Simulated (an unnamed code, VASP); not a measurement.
# PbS (Galena): VASP beside the unnamed code

Wanted: the spread between two codes on one cell, functional and k mesh.

Main program and level: unnamed code; plane waves, with VASP 6.6.1 beside it; elastic constants at LDA and relaxation of cell and atoms at PBE.

## Step 1: The structure

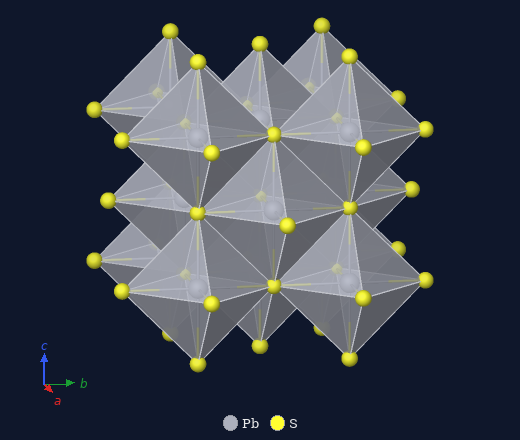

Start, viewed slightly off an axis; lead light grey, sulfur yellow. This picture shows the conventional cell, with its axes. Some periodic images of atoms are drawn too.

Coordinates:

```xyz
2
Lattice="0.0000 2.9375 2.9375 2.9375 0.0000 2.9375 2.9375 2.9375 0.0000" Properties=species:S:1:pos:R:3 pbc="T T T"
Pb    0.0000    0.0000    0.0000
S     2.9375    2.9375    2.9375
```

## Step 2: VASP: elastic constants, LDA

Elastic constants are differences of stresses under small strains, so they test the stress and the mesh.

Lines of VASP's logs that name or quote its potential files are left out.

INCAR reads:

```
SYSTEM = PbS
PREC = Accurate
ENCUT = 650
EDIFF = 1E-07
NELM = 100
ISMEAR = 0
SIGMA = 0.03
LREAL = .FALSE.
ALGO = Normal
GGA = CA
NBANDS = 16
LORBIT = 11
LWAVE = .FALSE.
LCHARG = .FALSE.
KPAR = 2
IBRION = 6
NFREE = 2
POTIM = 0.015
ISIF = 3
NSW = 1
```

POSCAR reads:

```
PbS
1.0
    0.0000000000      2.9375128407      2.9375128407
    2.9375128407      0.0000000000      2.9375128407
    2.9375128407      2.9375128407      0.0000000000
Pb S
1 1
Direct
    0.0000000000      0.0000000000      0.0000000000
    0.5000000000      0.5000000000      0.5000000000
```

KPOINTS reads:

```
Automatic mesh
0
Gamma
6 6 6
0 0 0
```

The projector-augmented-wave data sets are Pb_d and S (LDA family, release 64).

The run is started by

```
> mpirun -np 2 vasp_std
```

Numbers of over 12 decimals in the logs are rounded to 6 here.

The log of the run:

```text
[banner, memory and clock lines left out]
running    2 mpi-ranks, on    1 nodes
 distrk:  each k-point on    1 cores,    2 groups
 distr:  one band on    1 cores,    1 groups

 POSCAR found type information on POSCAR PbS
 POSCAR found :  2 types and       2 ions
 LDA part: xc-table for (Slater(with rela. corr.)+CA(PZ))
 , standard interpolation
 POSCAR, INCAR and KPOINTS ok, starting setup
 FFT: planning ... GRIDC
 FFT: planning ... GRID_SOFT
 FFT: planning ... GRID
 WAVECAR not read
 entering main loop
       N       E                     dE             d eps       ncg     rms          rms(c)
DAV:   1     0.162956441977E+03    0.16296E+03   -0.11373E+04   512   0.155E+03
DAV:   2     0.159917770722E+01   -0.16136E+03   -0.15668E+03   536   0.355E+02
DAV:   3    -0.101602286384E+02   -0.11759E+02   -0.11706E+02   696   0.963E+01
DAV:   4    -0.104221995953E+02   -0.26197E+00   -0.26187E+00   600   0.163E+01
DAV:   5    -0.104322984283E+02   -0.10099E-01   -0.10098E-01   736   0.298E+00    0.470E+00
DAV:   6    -0.100114558350E+02    0.42084E+00   -0.13024E+00   832   0.819E+00    0.330E+00
DAV:   7    -0.100037689402E+02    0.76869E-02   -0.10111E-01   656   0.172E+00    0.178E+00
 Found     2 degrees of freedom:
 Adding 6 more for cell shape distortion
 Finite differences POTIM= 0.01500 DOF=   8
 bond charge predicted
       N       E                     dE             d eps       ncg     rms          rms(c)
DAV:   1    -0.100577696835E+02   -0.57701E-01   -0.22717E+00  1224   0.209E+01    0.132E+00
DAV:   2    -0.100063364860E+02    0.51433E-01   -0.10938E-01  1296   0.479E+00    0.575E-01
DAV:   3    -0.999146857847E+01    0.14868E-01   -0.41218E-02  1296   0.309E+00    0.163E-01
DAV:   4    -0.999093511610E+01    0.53346E-03   -0.24925E-03  1288   0.584E-01    0.517E-02
DAV:   5    -0.999088897634E+01    0.46140E-04   -0.27591E-04  1512   0.168E-01    0.199E-02
DAV:   6    -0.999088984490E+01   -0.86856E-06   -0.23361E-05  1264   0.527E-02    0.752E-03
DAV:   7    -0.999088967448E+01    0.17042E-06   -0.13321E-06  1384   0.174E-02    0.134E-03
DAV:   8    -0.999088964833E+01    0.26152E-07   -0.12739E-07   912   0.559E-03
   2 F= -.99908896E+01 E0= -.99908891E+01  d E =-.104975E-05
[... from here on, the cycles between the ionic steps are left out ...]
   3 F= -.99983937E+01 E0= -.99981750E+01  d E =-.437477E-03
   4 F= -.99908896E+01 E0= -.99908891E+01  d E =-.104833E-05
   6 F= -.99908896E+01 E0= -.99908891E+01  d E =-.104816E-05
   7 F= -.99983937E+01 E0= -.99981750E+01  d E =-.437340E-03
   8 F= -.99994358E+01 E0= -.99993136E+01  d E =-.244439E-03
   9 F= -.99994359E+01 E0= -.99993137E+01  d E =-.244344E-03
  10 F= -.99994359E+01 E0= -.99993137E+01  d E =-.244364E-03
  11 F= -.99994359E+01 E0= -.99993136E+01  d E =-.244436E-03
  12 F= -.99994358E+01 E0= -.99993136E+01  d E =-.244369E-03
 Finite differences progress:
  Degree of freedom:   6/  8
  Displacement:        1/  2
  Total:              11/ 16
 bond charge predicted
       N       E                     dE             d eps       ncg     rms          rms(c)
DAV:   1    -0.100361557274E+02   -0.36720E-01   -0.12731E+00  2936   0.946E+00    0.988E-01
DAV:   2    -0.100133252672E+02    0.22830E-01   -0.40164E-02  2728   0.210E+00    0.611E-01
DAV:   3    -0.999938619369E+01    0.13939E-01   -0.20967E-02  3088   0.174E+00    0.732E-02
DAV:   4    -0.999943941754E+01   -0.53224E-04   -0.13400E-03  2912   0.377E-01    0.355E-02
DAV:   5    -0.999943597089E+01    0.34466E-05   -0.30875E-05  3464   0.685E-02    0.496E-03
DAV:   6    -0.999943587656E+01    0.94334E-07   -0.15178E-06  3152   0.141E-02    0.124E-03
DAV:   7    -0.999943585708E+01    0.19480E-07   -0.10430E-07  2328   0.424E-03
  13 F= -.99994359E+01 E0= -.99993137E+01  d E =-.244387E-03
 Finite differences progress:
  Degree of freedom:   6/  8
  Displacement:        2/  2
  Total:              12/ 16
 bond charge predicted
       N       E                     dE             d eps       ncg     rms          rms(c)
DAV:   1    -0.100025280731E+02   -0.30922E-02   -0.21008E+00  1376   0.976E+00    0.466E-01
DAV:   2    -0.100042045236E+02   -0.16765E-02   -0.78967E-02  1256   0.247E+00    0.284E-01
 Finite differences progress:
  Degree of freedom:   7/  8
  Displacement:        1/  2
  Total:              13/ 16
 bond charge predicted
       N       E                     dE             d eps       ncg     rms          rms(c)
DAV:   1    -0.998733418308E+01    0.12820E-01   -0.52621E+00  1256   0.129E+01    0.175E-01
 Finite differences progress:
  Degree of freedom:   7/  8
  Displacement:        2/  2
  Total:              14/ 16
 bond charge predicted
       N       E                     dE             d eps       ncg     rms          rms(c)
DAV:   1    -0.999553953276E+01    0.46149E-02   -0.18103E+00  1072   0.803E+00    0.151E-01
 Finite differences progress:
  Degree of freedom:   8/  8
  Displacement:        1/  2
  Total:              15/ 16
 bond charge predicted
       N       E                     dE             d eps       ncg     rms          rms(c)
DAV:   1    -0.999627073883E+01    0.38838E-02   -0.78062E-01   960   0.336E+00    0.252E-01
 Finite differences progress:
  Degree of freedom:   8/  8
  Displacement:        2/  2
  Total:              16/ 16
```

OUTCAR, selected parts (step 2):

```text
ion  position               nearest neighbor table
   1  0.000  0.000  0.000-   2 2.94   2 2.94   2 2.94   2 2.94   2 2.94   2 2.94
   2  0.500  0.500  0.500-   1 2.94   1 2.94   1 2.94   1 2.94   1 2.94   1 2.94

  LATTYP: Found a face centered cubic cell.
 ALAT       =     5.8750256814

 Subroutine GETGRP returns: Found 48 space group operations
 (whereof 48 operations were pure point group operations)

The static configuration has the point symmetry O_h .

 Found     16 irreducible k-points:

   k-points           NKPTS =     16   k-points in BZ     NKDIM =     16   number of bands    NBANDS=     16

   dimension x,y,z NGX =    36 NGY =   36 NGZ =   36
   dimension x,y,z NGXF=    72 NGYF=   72 NGZF=   72

   ENCUT  =  650.0 eV  47.77 Ry    6.91 a.u.   8.64  8.64  8.64*2*pi/ulx,y,z

   NELECT =      20.0000    total number of electrons

 k-points in reciprocal lattice and weights: Automatic mesh
   0.00000000  0.00000000  0.00000000       0.005
   0.16666667  0.00000000  0.00000000       0.037
   0.33333333  0.00000000  0.00000000       0.037
   0.50000000  0.00000000  0.00000000       0.019
   0.16666667  0.16666667  0.00000000       0.028
   0.33333333  0.16666667  0.00000000       0.111
   0.50000000  0.16666667  0.00000000       0.111
  -0.33333333  0.16666667  0.00000000       0.111
  -0.16666667  0.16666667  0.00000000       0.056
[...]
-0.33333333  0.33333333  0.16666667       0.111
  -0.33333333  0.50000000  0.16666667       0.056

 average (electrostatic) potential at core
       1 -91.3156       2 -85.8254

 E-fermi :   6.0659

 k-point     1 :       0.0000    0.0000    0.0000
  band No.  band energies     occupation
    ...
      6      -7.8568      2.00000
      7      -0.0470      2.00000
      8       3.6722      2.00000
      9       3.6727      2.00000
     10       3.6727      2.00000
     11      11.1351      0.00000
     12      11.1351      0.00000
     13      11.1376      0.00000
     14      12.5543      0.00000
     15      12.5565      0.00000
    ...

 k-point     2 :       0.1667    0.0000    0.0000
  band No.  band energies     occupation
    ...
      6      -7.6066      2.00000
      7      -0.8718      2.00000
      8       3.7521      2.00000
      9       3.7525      2.00000
     10       4.2741      2.00000
     11       9.2735      0.00000
     12       9.8880      0.00000
     13       9.8894      0.00000
     14      12.4755      0.00000
     15      13.1791      0.00000
    ...

 k-point     3 :       0.3333    0.0000    0.0000
  band No.  band energies     occupation
    ...
      6      -6.9622      2.00000
      7      -2.3283      2.00000
      8       3.9597      2.00000
      9       3.9603      2.00000
     10       5.1941      2.00000
     11       7.3128      0.00000
     12       8.3737      0.00000
     13       8.3747      0.00000
     14      13.1779      0.00000
     15      14.6081      0.00000
    ...

  Total       -0.2701806     -0.2746365     -0.2746365     -0.0000000      0.0000000      0.0000000
  in kB       -8.5387708     -8.6795969     -8.6795969     -0.0000000      0.0000000      0.0000000
  external PRESSURE =      -8.6326549 kB  Pullay stress =       0.0000000 kB

  energy-cutoff  :      650.00
  volume of cell :       50.70
      direct lattice vectors                 reciprocal lattice vectors
     0.000000000  2.937512841  2.937512841    -0.170212022  0.170212022  0.170212022
     2.937512841  0.000000000  2.937512841     0.170212022 -0.170212022  0.170212022
     2.937512841  2.937512841  0.000000000     0.170212022  0.170212022 -0.170212022

 POSITION                                       TOTAL-FORCE (eV/Angst)
 -----------------------------------------------------------------------------------
      0.00000      0.00000      0.00000         0.010474      0.000000      0.000000
      2.92251      2.93751      2.93751        -0.010474      0.000000      0.000000
 -----------------------------------------------------------------------------------
    total drift:                                0.000080      0.000000      0.000000

  FREE ENERGIE OF THE ION-ELECTRON SYSTEM (eV)
  ---------------------------------------------------
  free  energy   TOTEN  =       -10.0001545244 eV

  energy  without entropy=      -10.0001324429  energy(sigma->0) =      -10.00014348

  SYMMETRIZED ELASTIC MODULI (kBar)
 Direction    XX          YY          ZZ          XY          YZ          ZX
 --------------------------------------------------------------------------------
 XX        1523.7131    129.4199    129.4199      0.0000      0.0000      0.0000
 YY         129.4199   1523.7131    129.4199      0.0000      0.0000     -0.0000
 ZZ         129.4199    129.4199   1523.7131     -0.0000      0.0000     -0.0000
 XY           0.0000      0.0000     -0.0000    164.9712      0.0000      0.0000
 YZ           0.0000      0.0000      0.0000      0.0000    164.9712      0.0000
 ZX           0.0000     -0.0000     -0.0000      0.0000      0.0000    164.9712
 --------------------------------------------------------------------------------

 Eigenvectors and eigenvalues of the dynamical matrix
 ----------------------------------------------------

   1 f  =    0.001759 THz     0.011051 2PiTHz    0.058671 cm-1     0.007274 meV
             X         Y         Z           dx          dy          dz
      0.000000  0.000000  0.000000    -0.930840    0.000000    0.000000
      2.937513  2.937513  2.937513    -0.365427    0.000000    0.000000

   2 f  =    0.001759 THz     0.011051 2PiTHz    0.058671 cm-1     0.007274 meV
             X         Y         Z           dx          dy          dz
      0.000000  0.000000  0.000000     0.000000    0.000000   -0.930840
      2.937513  2.937513  2.937513     0.000000    0.000000   -0.365427

   3 f  =    0.001759 THz     0.011051 2PiTHz    0.058671 cm-1     0.007274 meV
             X         Y         Z           dx          dy          dz
      0.000000  0.000000  0.000000     0.000000   -0.930840    0.000000
      2.937513  2.937513  2.937513     0.000000   -0.365427    0.000000

   4 f/i=    2.487988 THz    15.632492 2PiTHz   82.990359 cm-1    10.289489 meV
             X         Y         Z           dx          dy          dz
      0.000000  0.000000  0.000000     0.000000    0.365427    0.000000
      2.937513  2.937513  2.937513     0.000000   -0.930840    0.000000

   5 f/i=    2.487988 THz    15.632492 2PiTHz   82.990359 cm-1    10.289489 meV
             X         Y         Z           dx          dy          dz
      0.000000  0.000000  0.000000     0.000000    0.000000   -0.365427
      2.937513  2.937513  2.937513     0.000000    0.000000    0.930840

   6 f/i=    2.487988 THz    15.632492 2PiTHz   82.990359 cm-1    10.289489 meV
             X         Y         Z           dx          dy          dz
      0.000000  0.000000  0.000000    -0.365427    0.000000    0.000000
      2.937513  2.937513  2.937513     0.930840    0.000000    0.000000

 ELASTIC MODULI CONTR FROM IONIC RELAXATION (kBar)
 Direction    XX          YY          ZZ          XY          YZ          ZX
 --------------------------------------------------------------------------------
 XX           0.0000      0.0000      0.0000      0.0000      0.0000      0.0000
 YY           0.0000      0.0000      0.0000      0.0000      0.0000      0.0000
 ZZ           0.0000      0.0000      0.0000      0.0000      0.0000      0.0000
 XY           0.0000      0.0000      0.0000      0.0000      0.0000      0.0000
 YZ           0.0000      0.0000      0.0000      0.0000      0.0000      0.0000
 ZX           0.0000      0.0000      0.0000      0.0000      0.0000      0.0000
 --------------------------------------------------------------------------------

 TOTAL ELASTIC MODULI (kBar)
 Direction    XX          YY          ZZ          XY          YZ          ZX
 --------------------------------------------------------------------------------
 XX        1523.7131    129.4199    129.4199      0.0000      0.0000      0.0000
 YY         129.4199   1523.7131    129.4199      0.0000      0.0000     -0.0000
 ZZ         129.4199    129.4199   1523.7131     -0.0000      0.0000     -0.0000
 XY           0.0000      0.0000     -0.0000    164.9712      0.0000      0.0000
 YZ           0.0000      0.0000      0.0000      0.0000    164.9712      0.0000
 ZX           0.0000     -0.0000     -0.0000      0.0000      0.0000    164.9712
 --------------------------------------------------------------------------------

 total charge
# of ion       s       p       d       tot
------------------------------------------
    1        1.481   0.544   9.844  11.868
    2        1.353   2.319   0.000   3.672
--------------------------------------------------
tot          2.833   2.863   9.844  15.540

[... 3 further parts left out ...]
```

(Part 1 of 2 ends here.)

[Lines on the potential files, build, host, timing and source positions are cut from VASP's logs without a mark.]

[Logs are printed without paths, hosts, clocks, repeated set-up lines and the standing remarks that a program may print on its own settings, such as how far it seeks lower states.]

[Hosts, paths, dates, database ids (printed as entryN), source tags and the programs' standing remarks are cut or masked in the printed files.]
